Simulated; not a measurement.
# A series of single points on ScPt

System: ScPt (P4/mmm, 2 atoms in the cell).
Method: DFT r2SCAN, scalar-relativistic, plane waves, PAW, no spin polarisation.

The 5 runs differ only in the geometry, by a strain of the cell at fixed fractional positions. Against run 3, the strain is εxx = η and εyy = η. The structure derives from an entry of the Crystallography Open Database.

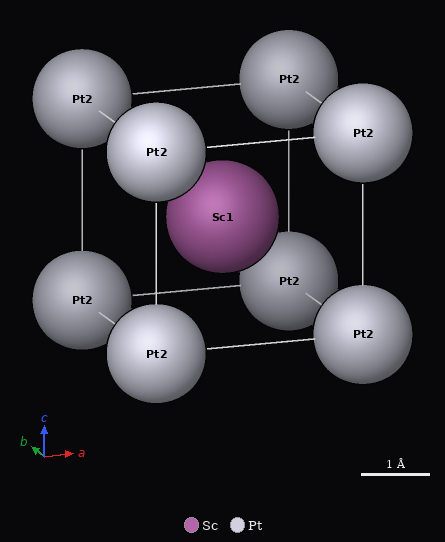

Figure 1. The structure of run 3 (spheres-only view of the cell of the calculation, seen at an oblique angle; atoms are numbered from 1 in the order of the input). An atom can appear more than once, as a periodic image.

## Input of run 3
```yaml
crystal:
  lattice:
    - [3.27, 0.0, 0.0]
    - [0.0, 3.27, 0.0]
    - [0.0, 0.0, 3.1065]
  atoms:
    - { symbol: Sc, position: [0.5, 0.5, 0.5] }
    - { symbol: Pt, position: [0.0, 0.0, 0.0] }
basis:
  ecutwfc: 500
kpoints:
  mp_grid: { grid: [14, 14, 14] }
hamiltonian:
  xc: r2scan
scf:
  occupations: { method: gaussian, width: 0.15 }
output:
  forces: true
  stress: true
  eigenvalues: true
```

Command:
```bash
dft run input.yaml --threads 1 --pin off --max-ram 2560MiB --backend cpu --events-out ev --progress --plain --runs-dir out
```

Lattice vectors (Å) and fractional positions of run 3:
```
   3.270000    0.000000    0.000000
   0.000000    3.270000    0.000000
   0.000000    0.000000    3.106500
Sc  0.500000  0.500000  0.500000
Pt  0.000000  0.000000  0.000000
```

Run 4 differs from it as follows:
```diff
-    - [3.27, 0.0, 0.0]
-    - [0.0, 3.27, 0.0]
+    - [3.35175, 0.0, 0.0]
+    - [0.0, 3.35175, 0.0]
```

## Results, with one run withheld

```tsv
run	strain parameter η (%)	free energy per atom, from the lowest run given (meV)	pressure (GPa)
1	−5.0000	234.34	35.97
2	−2.5000	92.00	22.17
3	0.0000	12.13	10.95
4	2.5000	?	?
5	5.0000	0.00	−4.89
```

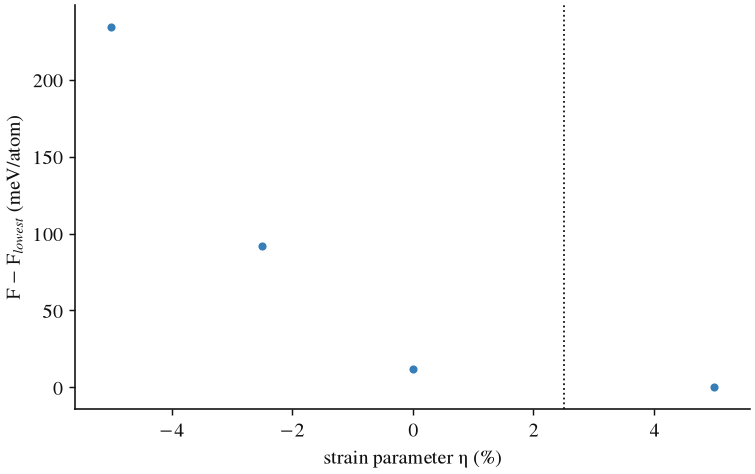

Figure 2. Free energy per atom of the runs given; the dotted line marks run 4.

Estimate the energy of run 4 from the others.

A quadratic polynomial in the coordinate, fitted to the 4 runs given, misses them by at most 2.89 meV per atom. With x = η + 0.6250, it reads F = 26.184 − 28.632 x + 4.274 x² (meV per atom). At run 4 it gives −21.55 meV per atom, and the run itself gives −16.22. The fit has its minimum at η = 2.7246 %. The fit misses that run by 5.33 meV per atom.

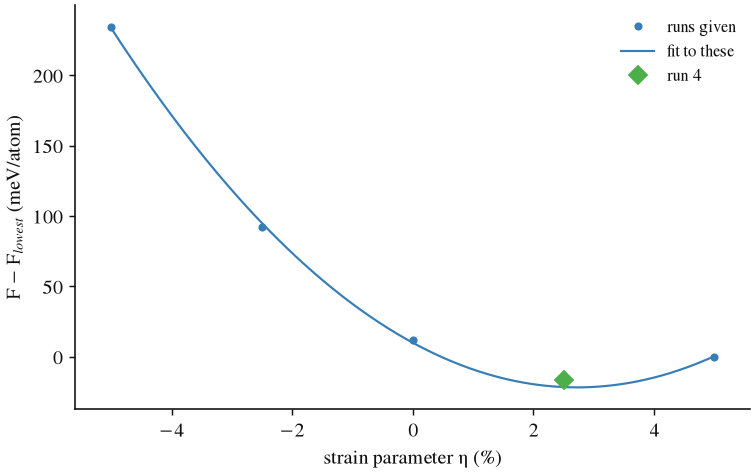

Figure 3. The fit and the withheld run.

## Output, shortened to warnings, some set-up lines, iterations and results (run 4)
```
Basis set: ecut = 500 eV, 899 PW (Γ), exchange–correlation on 100×100×96 points (64 copies of the dense FFT grid, shifted against one another)
Symmetry: 16 space group operations
k-points: 288 of 2744
Initial density: superposition of atomic densities (neutral atoms: chi_scale 0, normalization atom), corrected by the library's trained network
[...]
SCF iter   1: F=—  HF=-14679.988920 eV  |F-HF|=—  |Δ(HF+E_count)|=         —  Δρ=2.03e-2  dr2=2.58e-1  dr2_τ=2.99e-2  ethr=1.77e-3  ⟨swp⟩=4.6  Hψ=21563  notcnv=0
SCF iter   2: F=—  HF=-14679.983667 eV  |F-HF|=—  |Δ(HF+E_count)|=   5.25e-3  Δρ=5.59e-3  dr2=1.56e-2  dr2_τ=7.19e-3  ethr=8.91e-4  ⟨swp⟩=2.0  Hψ=8896  notcnv=0  defer=79
SCF iter   3: F=—  HF=-14679.984561 eV  |F-HF|=—  |Δ(HF+E_count)|=   8.94e-4  Δρ=2.70e-3  dr2=1.92e-3  dr2_τ=3.02e-4  ethr=5.38e-5  ⟨swp⟩=2.0  Hψ=8616  notcnv=0  defer=79
SCF iter   4: F=—  HF=-14679.985146 eV  |F-HF|=—  |Δ(HF+E_count)|=   5.85e-4  Δρ=1.56e-3  dr2=8.29e-4  dr2_τ=6.02e-5  ethr=6.62e-6  ⟨swp⟩=2.5  Hψ=8181  notcnv=0  defer=79
SCF iter   5: F=—  HF=-14679.985152 eV  |F-HF|=—  |Δ(HF+E_count)|=   6.30e-6  Δρ=3.06e-4  dr2=2.28e-5  dr2_τ=2.89e-6  ethr=2.86e-6  ⟨swp⟩=2.2  Hψ=7591  notcnv=0  defer=79
SCF iter   6: F=—  HF=-14679.985182 eV  |F-HF|=—  |Δ(HF+E_count)|=   2.96e-5  Δρ=4.90e-5  dr2=7.62e-7  dr2_τ=9.36e-8  ethr=7.87e-8  ⟨swp⟩=2.7  Hψ=9154  notcnv=0  defer=79
SCF iter   7: F=-14679.985183 eV  HF=-14679.985183 eV  |F-HF|=1.47e-8  |Δ(HF+E_count)|=   6.33e-7  Δρ=1.08e-5  dr2=3.77e-8  dr2_τ=2.29e-9  ethr=3.45e-10  ⟨swp⟩=6.1  Hψ=22712  …
SCF 1 converged in 7 iterations: F = -14679.985183 eV  dr2 = 3.77e-8
SCF converged after 7 iterations
Free energy (F): -14679.985183 eV
Harris-Foulkes:  -14679.985183 eV  (|F-HF|=1.47e-8)
Internal energy: -14679.973107 eV  (E = F + TS)
E sigma→0 (E₀):  -14679.979145 eV
Entropy (-TS):   -0.012076 eV (-6.038 meV/atom)
Fermi energy:    17.258664 eV
--- Per-component energies (eV) ---
  E_band       = -360.117730
  E_kinetic    = 902.221434
  E_local      = -2499.738154  (includes V_loc(G=0)·N_el)
  E_nonlocal   = 280.853393
  E_hartree    = 914.197843
  E_xc         = -353.070869
  E_vxc        = -483.887074  (∫ρ·V_xc dr)
  E_paw        = -10443.655477  (= ΣΔE_a)
  E_vpaw       = -419.633065  (= ΣTr[D̂ρ^β])
  E_aug_tail   = 0.000152  (compensation charges beyond the density's cutoff)
  E_vtau       = 31.663881  (kinetic-family band-sum trace: ∫τ·v_τ [+ j·A + Jᵃ·Aᵃ] dr)
  E_ewald      = -3480.311442
  E_core_change = -0.469986  (= ΣΔE_core)
  E_smearing   = -0.012076  (= −TS)
  E_closure    = 0.000000  (closes the sum)
  Σ components = -14679.985183   (vs F -14679.985183, Δ=0.00e0)
--- Forces (eV/Å), atoms counted from 1 ---
  atom   1  Sc     0.00000000     0.00000000     0.00000000
  atom   2  Pt    -0.00000000     0.00000000     0.00000000
  max |Σ_I F_I| component: 9.07e-30 eV/Å
--- Stress (GPa, compression-positive) ---
        1.021832       0.000000       0.000000
        0.000000       1.021832       0.000000
        0.000000       0.000000       4.113846
  P = ⅓ Tr σ = 2.0525 GPa (20.525 kbar)
```

Notes: Spin–orbit coupling is left out, which matters for Pt.

Run times: 5 timed runs behind this (r2SCAN single point; inputs of 2 atoms) took 4.5 to 18 s of wall time each (median 15 s), on one thread of virtual AMD Turin (Zen 5). The hosts were shared, so the times are rough. The program was a development build.
